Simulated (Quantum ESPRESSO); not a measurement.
## Collinear magnetic orders of BaMn2P2 with Quantum ESPRESSO

Wanted: the moments of BaMn2P2 and the energy of each order that was tried.

Calculated with Quantum ESPRESSO 7.5; PBEsol; plane waves with GBRV 1.5 PBEsol potentials, no spin-orbit coupling.

The experiments to compare with:

For BaMn2P2, tetragonal ThCr2Si2-type (quoted from earlier work), “Nature of the Magnetic Order in BaMn2As2” (2009, arxiv:0907.4094) quotes earlier work: moment (ordered moment per Mn) 4.2 ± 0.1 μB [literature value cited for comparison; measurement temperature and sample form not stated …].

This is a report of a sequence of runs, with most program output left out.

## Step 1: Starting point

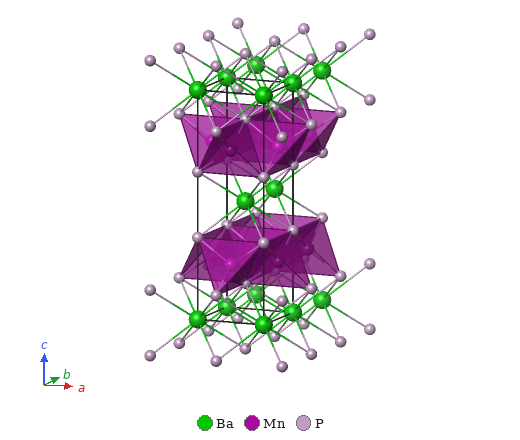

The starting structure, seen slightly off an axis (barium green, manganese purple, phosphorus pink). 1×2×1 cells are drawn. This picture shows the conventional cell, with its axes. Some periodic images of atoms are drawn too.

The cell comes from the Crystallography Open Database.

## Step 2: Run 1, typed as ferro ++

The signs are those of the starting moments on the seeded atoms, the atoms that are given a moment.

Contents of pw.in:

```
&CONTROL
  calculation = 'scf'
  prefix = 'pwscf'
  outdir = './tmp'
  pseudo_dir = './pseudo'
  disk_io = 'nowf'
/
&SYSTEM
  ibrav = 0
  celldm(1) = 8
  nat = 5
  ntyp = 3
  ecutwfc = 40
  ecutrho = 280
  nbnd = 38
  occupations = 'smearing'
  smearing = 'fd'
  degauss = 0.00367493
  nspin = 2
  starting_magnetization(1) = 0
  starting_magnetization(2) = 0.2333
  starting_magnetization(3) = 0
/
&ELECTRONS
  conv_thr = 1d-08
  electron_maxstep = 150
  mixing_beta = 0.3
/
ATOMIC_SPECIES
Ba    137.3270 ba_pbesol_v1.uspp.F.UPF
Mn     54.9380 mn_pbesol_v1.5.uspp.F.UPF
P      30.9738 p_pbesol_v1.5.uspp.F.UPF
CELL_PARAMETERS alat
  -0.4768015228196    0.4768015228196    1.5426070571086
   0.4768015228196   -0.4768015228196    1.5426070571086
   0.4768015228196    0.4768015228196   -1.5426070571086
ATOMIC_POSITIONS crystal
Ba      0.0000000000    0.0000000000    0.0000000000
Mn      0.7500000000    0.2500000000    0.5000000000
Mn      0.2500000000    0.7500000000    0.5000000000
P       0.3570000000    0.3570000000    0.0000000000
P       0.6430000000    0.6430000000    0.0000000000
K_POINTS automatic
10 10 10 0 0 0
```

Started as:

```sh
$ OMP_NUM_THREADS=1 mpirun -n 4 pw.x -nk 4 -in pw.in > pw.out
```

Run time: 7.4 min. Hardware: 4 MPI ranks of Arm Neoverse V2, shared host; peak memory 1 GiB.

Spin moment in the atom's sphere by atom:

| atom | spin moment in the atom's sphere (μB) |
| --- | --- |
| Ba1 | 0.00 |
| Mn2 | 2.48 |
| Mn3 | 2.48 |
| P4 | -0.10 |
| P5 | -0.10 |

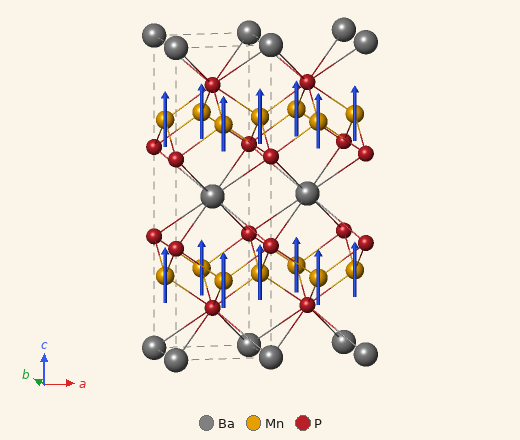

Spin moment in the atom's sphere as arrows, the longest 2.48 μB. Up and down stand for the sign. Arrows give size and sign along the axis of quantisation, drawn up and down the page. 2×1×1 conventional cells are drawn. Some periodic images of atoms are drawn too.

This step gave:

```
smearing term TS       : 0.04751 eV
magnetization          : 5.046 μB
absolute magnetization : 5.718 μB
final state            : ferromagnetic
```

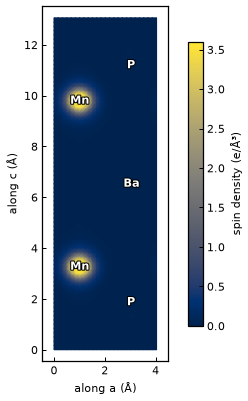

Spin density in the ac plane of the conventional cell at fractional y = 0.000, with atoms of Ba and Mn and P within 0.2 Å of it. The map starts off the cell's origin, so that atoms lie inside it.

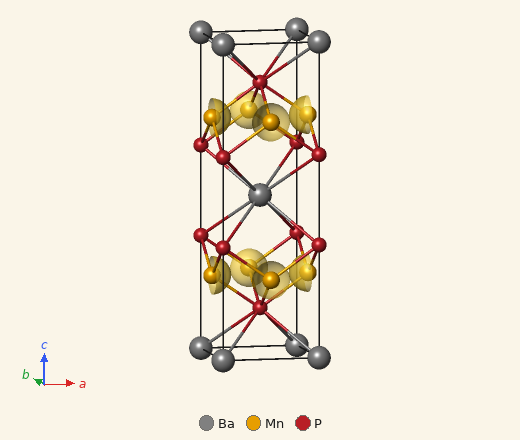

Surface of spin density = 0.3 e/Å³, which holds about 70 % of the integral of its size.

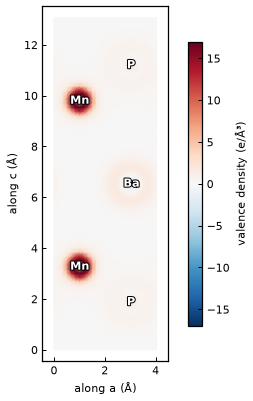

Valence density in the ac plane of the conventional cell at fractional y = 0.000, with atoms of Ba and Mn and P within 0.2 Å of it. It is the smooth field of the valence electrons, not physical close to the nuclei. The map starts off the cell's origin, so that atoms lie inside it.

## Step 3: Run 2 (antiferro +−)

pw.in: that of step 2 with these lines changed.

```diff
@@ -11,6 +11,6 @@
   nat = 5
-  ntyp = 3
+  ntyp = 4
   ecutwfc = 40
   ecutrho = 280
-  nbnd = 38
+  nbnd = 34
   occupations = 'smearing'
@@ -21,3 +21,4 @@
   starting_magnetization(2) = 0.2333
-  starting_magnetization(3) = 0
+  starting_magnetization(3) = -0.2333
+  starting_magnetization(4) = 0
 /
@@ -30,3 +31,4 @@
 Ba    137.3270 ba_pbesol_v1.uspp.F.UPF
-Mn     54.9380 mn_pbesol_v1.5.uspp.F.UPF
+Mn1    54.9380 mn_pbesol_v1.5.uspp.F.UPF
+Mn2    54.9380 mn_pbesol_v1.5.uspp.F.UPF
 P      30.9738 p_pbesol_v1.5.uspp.F.UPF
@@ -38,4 +40,4 @@
 Ba      0.0000000000    0.0000000000    0.0000000000
-Mn      0.7500000000    0.2500000000    0.5000000000
-Mn      0.2500000000    0.7500000000    0.5000000000
+Mn1     0.7500000000    0.2500000000    0.5000000000
+Mn2     0.2500000000    0.7500000000    0.5000000000
 P       0.3570000000    0.3570000000    0.0000000000
```

Run time: 4.9 min. Hardware: 4 MPI ranks; peak memory 1.1 GiB.

Spin moment in the atom's sphere by atom:

| atom | spin moment in the atom's sphere (μB) |
| --- | --- |
| Ba1 | 0.00 |
| Mn2 | 3.28 |
| Mn3 | -3.28 |
| P4 | 0.00 |
| P5 | 0.00 |

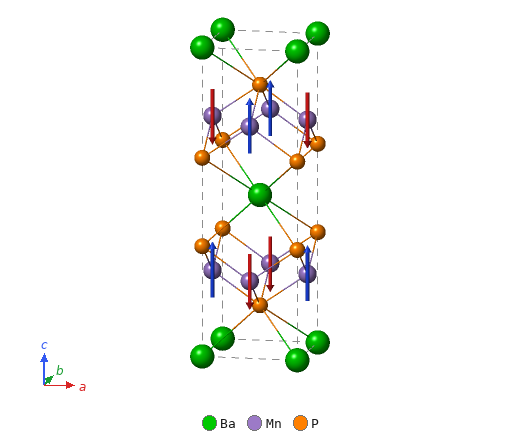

Spin moment in the atom's sphere as arrows, the longest 3.28 μB. Up and down stand for the sign. Arrows give size and sign along the axis of quantisation, drawn up and down the page. The two directions have two colours. Some periodic images of atoms are drawn too.

Numbers from this step:

| Quantity | Value |
| --- | --- |
| smearing term TS | 0.003106 eV |
| magnetization | 0 μB |
| absolute magnetization | 7.477 μB |
| final state | antiferromagnetic |

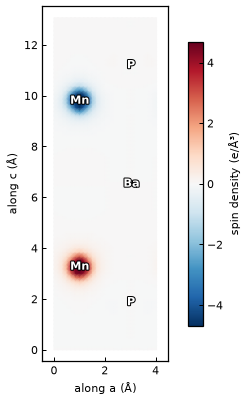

Spin density in the ac plane of the conventional cell at fractional y = 0.000, with atoms of Ba and Mn and P within 0.2 Å of it. The map starts off the cell's origin, so that atoms lie inside it.

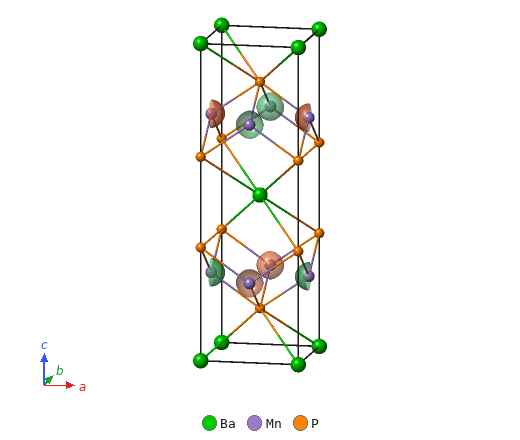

Surfaces of spin density = ±1.2 e/Å³, which hold about 50 % of the integral of its size. The two colours are the two signs.

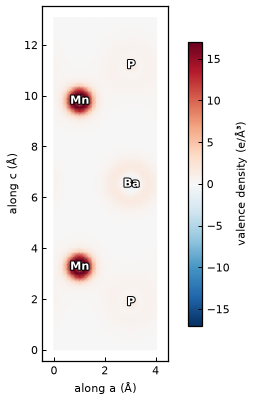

Valence density in the ac plane of the conventional cell at fractional y = 0.000, with atoms of Ba and Mn and P within 0.2 Å of it. It is the smooth field of the valence electrons, not physical close to the nuclei. The map starts off the cell's origin, so that atoms lie inside it.

## Step 4: Run 3 (no spin polarisation)

Contents of pw.in:

```
&CONTROL
  calculation = 'scf'
  prefix = 'pwscf'
  outdir = './tmp'
  pseudo_dir = './pseudo'
  disk_io = 'nowf'
/
&SYSTEM
  ibrav = 0
  celldm(1) = 8
  nat = 5
  ntyp = 3
  ecutwfc = 40
  ecutrho = 280
  nbnd = 34
  occupations = 'smearing'
  smearing = 'fd'
  degauss = 0.00367493
/
&ELECTRONS
  conv_thr = 1d-08
  electron_maxstep = 150
  mixing_beta = 0.3
/
ATOMIC_SPECIES
Ba    137.3270 ba_pbesol_v1.uspp.F.UPF
Mn     54.9380 mn_pbesol_v1.5.uspp.F.UPF
P      30.9738 p_pbesol_v1.5.uspp.F.UPF
CELL_PARAMETERS alat
  -0.4768015228196    0.4768015228196    1.5426070571086
   0.4768015228196   -0.4768015228196    1.5426070571086
   0.4768015228196    0.4768015228196   -1.5426070571086
ATOMIC_POSITIONS crystal
Ba      0.0000000000    0.0000000000    0.0000000000
Mn      0.7500000000    0.2500000000    0.5000000000
Mn      0.2500000000    0.7500000000    0.5000000000
P       0.3570000000    0.3570000000    0.0000000000
P       0.6430000000    0.6430000000    0.0000000000
K_POINTS automatic
10 10 10 0 0 0
```

Elapsed: 2.4 min, on 4 MPI ranks; peak memory 0.71 GiB.

Numbers from this step:

```
smearing term TS : 0.07333 eV
final state      : non-magnetic (no spin polarisation)
```

## Step 5: The states side by side

An order is kept where moments of 0.15 μB or more survive with the typed signs; meshes match where a doubled cell samples the same k points as the first cell.

Orders:

| start | final state | typed order kept | energy over the lowest (meV a seeded atom) | largest site moment (μB) | net moment (μB a cell of the first run) | mesh matched | CPU time (s) |
| --- | --- | --- | --- | --- | --- | --- | --- |
| ferro ++ | ferromagnetic | yes | 358.3 | 2.483 | 5.046 | yes | 1772 |
| antiferro +- | antiferromagnetic | yes | 0 | 3.28 | 0 | yes | 1173 |
| no spin polarisation | non-magnetic | - | 721.5 | 0 | 0 | yes | 565.5 |

## Step 6: The lowest state again, with its states saved

Contents of pw.in:

```
&CONTROL
  calculation = 'scf'
  prefix = 'pwscf'
  outdir = './tmp'
  pseudo_dir = './pseudo'
  disk_io = 'low'
/
&SYSTEM
  ibrav = 0
  celldm(1) = 8
  nat = 5
  ntyp = 4
  ecutwfc = 40
  ecutrho = 280
  nbnd = 38
  occupations = 'smearing'
  smearing = 'fd'
  degauss = 0.00367493
  nspin = 2
  starting_magnetization(1) = 0
  starting_magnetization(2) = 0.2333
  starting_magnetization(3) = -0.2333
  starting_magnetization(4) = 0
/
&ELECTRONS
  conv_thr = 1d-08
  electron_maxstep = 150
  mixing_beta = 0.3
/
ATOMIC_SPECIES
Ba    137.3270 ba_pbesol_v1.uspp.F.UPF
Mn1    54.9380 mn_pbesol_v1.5.uspp.F.UPF
Mn2    54.9380 mn_pbesol_v1.5.uspp.F.UPF
P      30.9738 p_pbesol_v1.5.uspp.F.UPF
CELL_PARAMETERS alat
  -0.4768015228196    0.4768015228196    1.5426070571086
   0.4768015228196   -0.4768015228196    1.5426070571086
   0.4768015228196    0.4768015228196   -1.5426070571086
ATOMIC_POSITIONS crystal
Ba      0.0000000000    0.0000000000    0.0000000000
Mn1     0.7500000000    0.2500000000    0.5000000000
Mn2     0.2500000000    0.7500000000    0.5000000000
P       0.3570000000    0.3570000000    0.0000000000
P       0.6430000000    0.6430000000    0.0000000000
K_POINTS automatic
10 10 10 0 0 0
```

Run time: 5.3 min. Hardware: 4 MPI ranks; peak memory 1.2 GiB; 21 min of CPU time.

This step gave:

- smearing term TS: 0.003105 eV
- magnetization: 0 μB
- absolute magnetization: 7.477 μB
- final state: antiferromagnetic
- largest moment: 3.280 μB

## Step 7: Projections on atomic orbitals

projwfc.x projects the saved states on orthogonalised atomic orbitals of the pseudopotential files.

Wall time 4.2 s (4 MPI ranks); peak memory 0.44 GiB; 18 s of CPU time.

| atom | moment in the sphere (μB) | Löwdin moment (μB) | Löwdin charge (e) |
| --- | --- | --- | --- |
| Ba1 | 0.000 | 0.000 | 10.023 |
| Mn2 | 3.280 | 3.733 | 15.232 |
| Mn3 | -3.280 | -3.733 | 15.232 |
| P4 | 0.000 | 0.000 | 4.699 |
| P5 | 0.000 | 0.000 | 4.699 |

## Step 8: Summary of results

```
lowest state found      : antiferromagnetic (from antiferro +-)
largest site moment     : 3.28 μB
next state with moments : ferromagnetic, 358 meV a seeded atom higher
state without moments   : 722 meV a seeded atom higher
```

**Reading.** The largest moment reads 3.28 μB in the sphere and 3.73 μB by Löwdin projection; a site moment hangs on how space is shared out. This is the lowest of 3 collinear or spinless starts, no proof of the ground state. A computed site moment is spin alone and hangs on the region that is counted: the program's spheres do not touch and miss the tail of the moment. Measured moments hold any orbital part as well, and belong to the order of the sample, which need not be the order of this run.

Calculation against experiment:

| quantity | measured | in the sphere | Löwdin |
| --- | --- | --- | --- |
| moment (Mn) (μB) | 4.2 | 3.28 (-21.9 %) | 3.73 (-11.1 %) |

Measured values from arxiv:0907.4094 (2009).

**Verdict.** For the moment, of the levels listed nearest comes Löwdin (-11.1 %) and farthest in the sphere (-21.9 %). No cell relaxation is part of this session.

[Logs and program files are shortened in this print: banners, set-up blocks, solver, clock and traceback lines can be left out without a mark of their own.]

[Logs are printed without paths, hosts, clocks, repeated set-up lines and the standing remarks that a program may print on its own settings, such as how far it seeks lower states.]

[Hosts, paths, dates, database ids (printed as entryN), source tags and the programs' standing remarks are cut or masked in the printed files.]

[Where a cell is said to come from a database of computed structures, the database is the Materials Project.]
